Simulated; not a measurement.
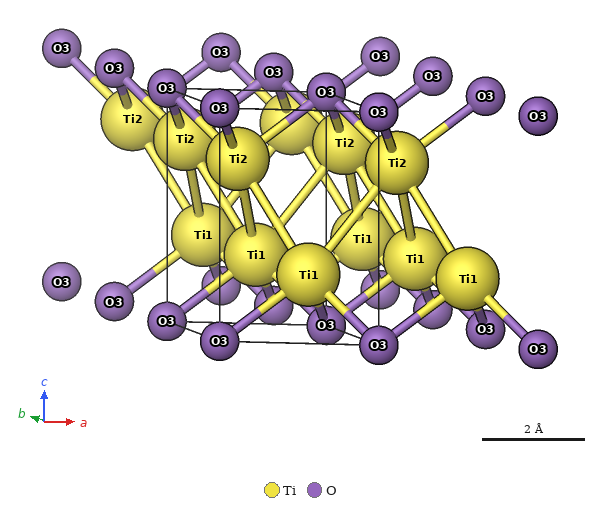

*The structure (ball-and-stick view of the cell of the calculation, repeated 2 × 3 × 1, seen slightly off an axis; atoms are numbered from 1 in the order of the input). An atom can appear more than once, as a periodic image.*

Near neighbours in the periodic cell (some may lie outside the picture): Ti has 3 O at 2.23 Å and 3 Ti at 2.83 Å; O has 6 Ti at 2.23 Å.

Run report: Ti2O, single-point calculation

Ti2O (P-3m1, 3 atoms in the cell), computed with DFT PBE+U, scalar-relativistic, plane waves, PAW, PAW set soft_1, Ueff = 4 eV on Ti d, no spin polarisation.

The structure derives from an entry of the Crystallography Open Database. Figures and captions count atoms from 1; the log counts them from 0 in places.

Input file
```yaml
crystal:
  lattice:
    - [3.2034, 0.0, 0.0]
    - [-1.6017, 2.7742257785, 0.0]
    - [0.0, 0.0, 4.6431]
  atoms:
    - { symbol: Ti, position: [0.6666666667, 0.3333333333, 0.2688408498] }
    - { symbol: Ti, position: [0.3333333333, 0.6666666667, 0.7311591502] }
    - { symbol: O, position: [0.0, 0.0, 0.0] }
basis:
  ecutwfc: 520.0
kpoints:
  mp_grid: { grid: [15, 15, 8] }
hamiltonian:
  xc: pbe
  pseudopotentials: { kind: paw, paw: { folder: soft_1 } }
  hubbard: { sites: [{ species: Ti, l: d, u_eff: 4.0 }] }
scf:
  occupations: { method: gaussian, width: 0.15 }
output:
  forces: true
  stress: true
  eigenvalues: true
  write_density: true
  write_potential: true
  elf: true
  volumetric_format: npy
```

Command:
```bash
dft run input.yaml --threads 2 --pin off --max-ram 4096MiB --backend cpu --events-out ev --progress --plain --runs-dir out
```

The program's output
```
Ti: projections on atomic orbitals take those of the free atom [Ne] 3s2 3p6 3d2 4s2, of charge +0.00 (hamiltonian.pseudopotentials.projection_atoms); the dataset's partial waves leave at most 4.5e-7 of an orbital's norm unspanned inside its sphere
O: projections on atomic orbitals take those of the free atom [He] 2s2 2p4, of charge +0.00 (hamiltonian.pseudopotentials.projection_atoms); the dataset's partial waves leave at most 1.9e-8 of an orbital's norm unspanned inside its sphere
Engine: dft, aarch64-unknown-linux-gnu
Pseudopotentials: kind: paw
Pseudopotential: Ti, paw, valence charge 12, recommended cutoff 420 eV (normal), [file]
Pseudopotential: O, paw, valence charge 6, recommended cutoff 420 eV (normal), [file]
Functional definition: PBE
  parameter kappa = 0.804
  parameter beta = 0.06672455060314922
  exchange = pbe_x(kappa = kappa, mu = beta*pi^2/3)
  correlation = pbe_c(beta = beta)
Crystal: 3 atoms, lattice volume = 41.263 Å³
Basis set: ecut = 520 eV, 1103 PW (Γ), exchange–correlation on 48×48×72 points (8 copies of the dense FFT grid, shifted against one another)
Bands: 19, of which v1, the nominal top of the filled ones, is band 15 counted from 1 (14 counted from 0)
Symmetry: 12 space group operations
Space group: P-3m1 (ITA 164), of the structure as read, at distance tolerance 3.5e-5 Å
k-points: 192 of 1800
Non-local potential: Ti, projectors of the file, l = 0: 3, l = 1: 2, l = 2: 3, l = 3: 1
Non-local potential: O, projectors of the file, l = 0: 2, l = 1: 2, l = 2: 1
PAW form: soft (Blöchl's): semilocal exchange-correlation on the pseudo side does not see the compensation charge
PAW one-centre angular grid: Ti, 590 points (default); XC on 64 Gauss nodes
PAW one-centre angular grid: O, 110 points (default); XC on 64 Gauss nodes
Initial density: superposition of atomic densities (chi_scale 0.1, normalization cell, long waves of neutral atoms under a Hubbard term (reshape's long-wave potential 0.09 eV rms, cloud 2.26 Å wide))
Initial wavefunctions: pseudopotential atomic-orbital guess
Functional: x = pbe(κ = 0.804, μ = 0.2195149727645171), c = pbe(β = 0.06672455060314922)
SCF iter   1: F=—  HF=-5563.647520 eV  |F-HF|=—  |Δ(HF+E_count)|=         —  Δρ=1.35e-1  dr2=1.30e1  ethr=3.10e-3  ⟨swp⟩=3.2  Hψ=13443  notcnv=0
preconditioner: auto → none  [metal: Δε(μ)=0.004 eV  Ē_g=6.554 eV  σ=0.150 eV  W_gap=0.01  n_scr=8 (ndim 8)  ℏωp=21.6 eV  f_vac=0.000  D(μ)=1.22/eV (n_scr^D=8)  sad-step TF]
SCF iter   2: F=—  HF=-5561.960530 eV  |F-HF|=—  |Δ(HF+E_count)|=    1.69e0  Δρ=5.48e-2  dr2=2.64e0  ethr=3.10e-3  ⟨swp⟩=2.8  Hψ=7592  notcnv=0
SCF iter   3: F=—  HF=-5561.306704 eV  |F-HF|=—  |Δ(HF+E_count)|=   6.54e-1  Δρ=2.46e-2  dr2=2.50e-1  ethr=3.10e-3  ⟨swp⟩=3.0  Hψ=7969  notcnv=0
SCF iter   4: F=—  HF=-5561.257231 eV  |F-HF|=—  |Δ(HF+E_count)|=   4.95e-2  Δρ=9.42e-3  dr2=2.20e-2  ethr=8.35e-4  ⟨swp⟩=2.9  Hψ=8299  notcnv=0
SCF iter   5: F=—  HF=-5561.279742 eV  |F-HF|=—  |Δ(HF+E_count)|=   2.25e-2  Δρ=3.99e-3  dr2=2.64e-3  ethr=7.32e-5  ⟨swp⟩=2.1  Hψ=5785  notcnv=0
SCF iter   6: F=—  HF=-5561.289021 eV  |F-HF|=—  |Δ(HF+E_count)|=   9.28e-3  Δρ=2.37e-3  dr2=1.50e-3  ethr=8.81e-6  ⟨swp⟩=2.1  Hψ=6633  notcnv=0
SCF iter   7: F=—  HF=-5561.292239 eV  |F-HF|=—  |Δ(HF+E_count)|=   3.22e-3  Δρ=8.24e-4  dr2=1.31e-4  ethr=5.01e-6  ⟨swp⟩=2.1  Hψ=6259  notcnv=0
SCF iter   8: F=—  HF=-5561.292569 eV  |F-HF|=—  |Δ(HF+E_count)|=   3.30e-4  Δρ=1.08e-4  dr2=2.77e-6  ethr=4.35e-7  ⟨swp⟩=2.2  Hψ=7182  notcnv=0
SCF iter   9: F=—  HF=-5561.292575 eV  |F-HF|=—  |Δ(HF+E_count)|=   5.37e-6  Δρ=4.23e-5  dr2=7.11e-7  ethr=9.24e-9  ⟨swp⟩=2.0  Hψ=6613  notcnv=0
SCF iter  10: F=—  HF=-5561.292575 eV  |F-HF|=—  |Δ(HF+E_count)|=   7.55e-7  Δρ=7.20e-5  dr2=1.95e-6  ethr=2.37e-9  ⟨swp⟩=2.3  Hψ=5699  notcnv=0
SCF iter  11: F=-5561.292575 eV  HF=-5561.292575 eV  |F-HF|=3.64e-9  |Δ(HF+E_count)|=   4.10e-7  Δρ=4.27e-6  dr2=5.97e-9  ethr=3.33e-10  ⟨swp⟩=7.2  Hψ=23330  notcnv=0
the search or the solves at the SCF's close seem to have found levels that the self-consistency loop had missed (the run counts 1). By its estimate they hold under 1e-12 electrons; where the run keeps them, the occupations were computed again with them
SCF 1 converged in 11 iterations: F = -5561.292575 eV  dr2 = 5.97e-9
  greatest PAW one-centre occupation: 0.999 electrons in one spin orbital (limit 2), on the Ti atom at site 1 (counted from 0), in its partial waves of l = 0
```

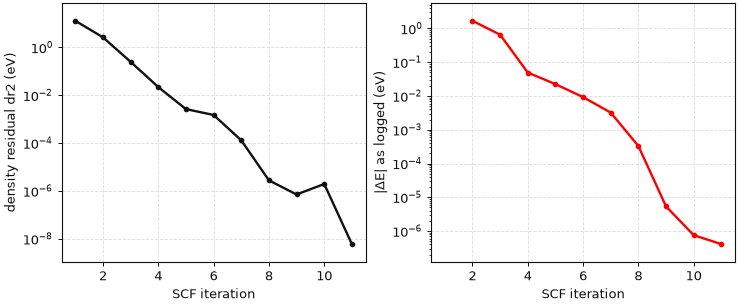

*Convergence of the self-consistent field: density residual dr2 and size of the energy change against the SCF iteration.*

The residual comes down, with one marked jump up, by a factor of about 2.5, at step 10.

```
SCF converged after 11 iterations
Free energy (F): -5561.292575 eV
Harris-Foulkes:  -5561.292575 eV  (|F-HF|=3.64e-9)
Internal energy: -5561.279832 eV  (E = F + TS)
E sigma→0 (E₀):  -5561.286203 eV
Entropy (-TS):   -0.012743 eV (-4.248 meV/atom)
Fermi energy:    13.827873 eV
--- Per-component energies (eV) ---
  E_band       = -322.696579
  E_kinetic    = 723.205274
  E_local      = -2023.764218  (includes V_loc(G=0)·N_el)
  E_nonlocal   = 171.123221
  E_hartree    = 784.803697
  E_xc         = -303.007684
  E_vxc        = -381.118467  (∫ρ·V_xc dr)
  E_hubbard    = 7.817107  (on-site DFT+U / exact-exchange correction)
  E_vhub       = 4.687823  (the Hubbard potential's part of the band-sum identity)
  E_paw        = -2244.351576  (= ΣΔE_a)
  E_vpaw       = -386.435154  (= ΣTr[D̂ρ^β])
  E_aug_tail   = 0.000148  (compensation charges beyond the density's cutoff)
  E_ewald      = -2677.105801
  E_smearing   = -0.012743  (= −TS)
  E_closure    = -0.000000  (closes the sum)
  Σ components = -5561.292575   (vs F -5561.292575, Δ=0.00e0)
--- Forces (eV/Å), atoms counted from 1 ---
  atom   1  Ti    -0.00000000    -0.00000000    -0.86362675
  atom   2  Ti    -0.00000000     0.00000000     0.86362675
  atom   3  O      0.00000000    -0.00000000     0.00000000
  max |Σ_I F_I| component: 9.25e-18 eV/Å
--- Stress (GPa, compression-positive) ---
      -18.809928       0.000000      -0.000000
        0.000000     -18.809928      -0.000000
        0.000000      -0.000000       5.015955
  P = ⅓ Tr σ = -10.8680 GPa (-108.680 kbar)
--- Band table (eV; the first three rows and the last of 192) ---
  k-point 0: bands = ["-44.5953", "-44.4846", "-20.9780", "-20.7592", "-20.7592", "-20.6585", "-20.6585", "-20.4369", "-6.8345", "6.7248", "7.9197", "7.9197", "9.5530", "13.3825", "14.0355", "14.2239", "14.2239", "14.7607", "14.7607"]
  k-point 1: bands = ["-44.5921", "-44.4882", "-20.9590", "-20.7566", "-20.7566", "-20.6611", "-20.6611", "-20.4576", "-6.8278", "6.6081", "7.9095", "7.9095", "9.8081", "13.2542", "14.1792", "14.2433", "14.2433", "14.5056", "14.5056"]
  k-point 2: bands = ["-44.5832", "-44.4979", "-20.9052", "-20.7495", "-20.7495", "-20.6682", "-20.6682", "-20.5158", "-6.8115", "6.3715", "7.8854", "7.8854", "10.4476", "13.0119", "14.0489", "14.0489", "14.4348", "14.7139", "14.7139"]
  k-point 191: bands = ["-44.5075", "-44.5075", "-20.9501", "-20.9501", "-20.8920", "-20.8392", "-20.5546", "-20.5546", "-6.3907", "6.7441", "6.7441", "7.4795", "12.9526", "12.9757", "12.9757", "14.5213", "14.5213", "15.2498", "15.9344"]
Occupation matrices written to [file]
```

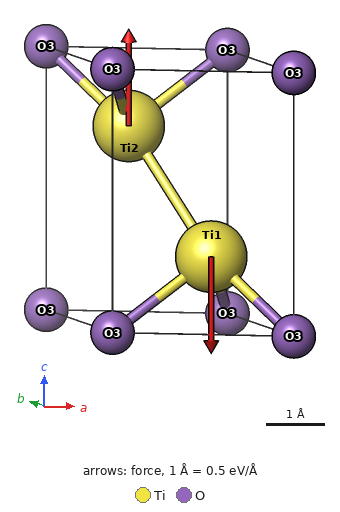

*Forces on the atoms as red arrows (ball-and-stick view of the cell of the calculation, seen slightly off an axis; atoms are numbered from 1 in the order of the input).*

The largest act on Ti1, Ti2 (0.86 eV/Å). The geometry is not a stationary point of this energy.

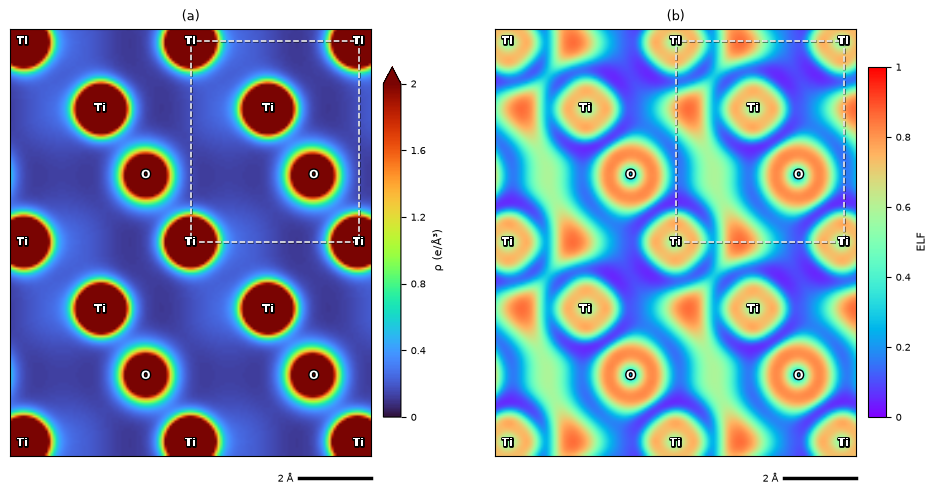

*(a) valence pseudo-density; (b) electron localisation function on the (110) plane of the conventional cell.*

Ti–O (2.23 Å): ρ at the midpoint is about 0.35 e/Å³; the ELF is about 0.10 at the midpoint; no shared pair; the contact is polar. Ti–Ti (2.83 Å): the density is about 0.22 e/Å³ at the midpoint; the ELF is about 0.30 at the midpoint (no localised pair between them). Away from the nuclei the density in this plane falls to 0.11 e/Å³ at its lowest.The strong features right at Ti lie inside the PAW spheres (semicore, d or f shells) and say nothing about bonding. Core electrons are frozen (PAW), so the fields are smoothed inside the atomic spheres.

Key numbers

| quantity | value |
| --- | --- |
| outcome | converged |
| space group (tolerance 0.01 Å) | P-3m1 (164) |
| electrons treated | 30 |
| free energy | −5561.2926 eV |
| Fermi energy | 13.828 eV |
| gap on the k-point mesh | none (metallic) |
| pressure | −10.87 GPa |
| largest force (length of the vector) | 0.864 eV/Å |
| hardware | 2 threads of Arm Neoverse N1, 98 GiB of memory available, shared host |
| wall time | 20 s (CPU time 39 s) |
| peak memory | 0.57 GiB |
